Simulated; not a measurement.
# CrO₂: spin-wave dispersion

CrO₂ (space group P4₂/mnm, No. 136); a = 4.421 Å and c = 2.917 Å. Magnons computed with PBEsol with a Hubbard term (U − J = 3.5 eV on Cr, a chosen value on which the result depends), from exchange couplings between the atomic moments.

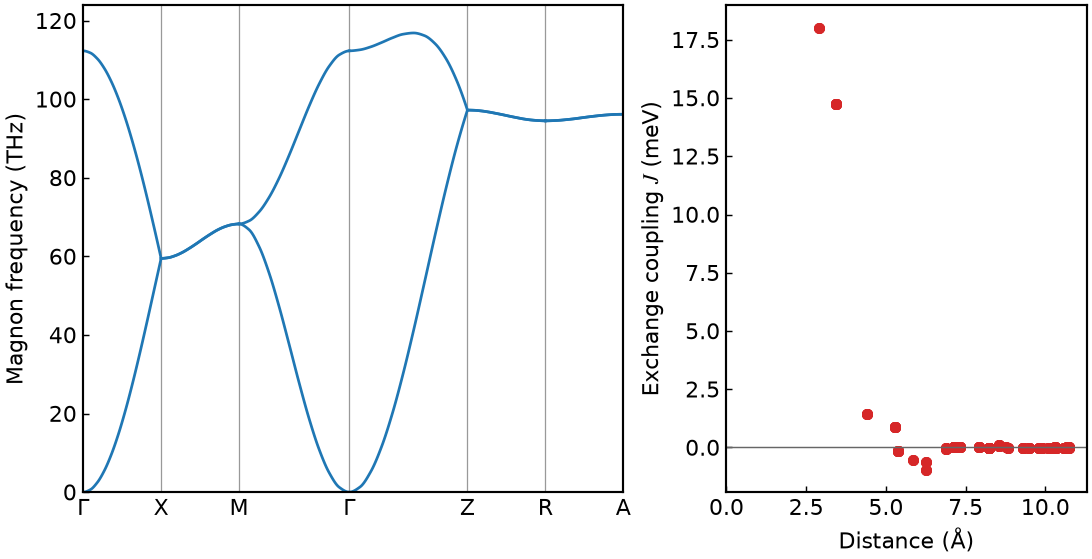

The order computed is ferromagnetic, with moments of 1.98 μB on Cr. Of the magnetic orders that were compared for this material it has the lowest energy; the real crystal may still order differently. Two branches, one for each magnetic atom of the cell, reach up to 116.89 THz, between Z and Γ, about 45 % of the way from Z. From Γ towards X the lowest branch starts as the square of the wavevector, as it should in a ferromagnet; the stiffness in that direction is about 620 meV Å². The right-hand panel shows the strongest couplings. The largest, 18.0 meV between Cr atoms 2.92 Å apart, favours parallel moments. Energies are minus the sum of J e·e′ over all pairs, each counted twice, with unit vectors e. Spin–orbit coupling, which would open a small gap at Γ, and the damping by electron–hole excitations are left out. In a metal that damping can wash out the upper part of the spectrum.

Cost of the run (SCF, exchange couplings and bands, from a saved state, PBEsol+U, spin-polarised, CrO2, 6 atoms, k-mesh 8×8×10, cutoff 420 eV): 31 min of wall time on 4 threads of Arm Neoverse V1, shared host. The earlier runs whose files it reads are not counted.
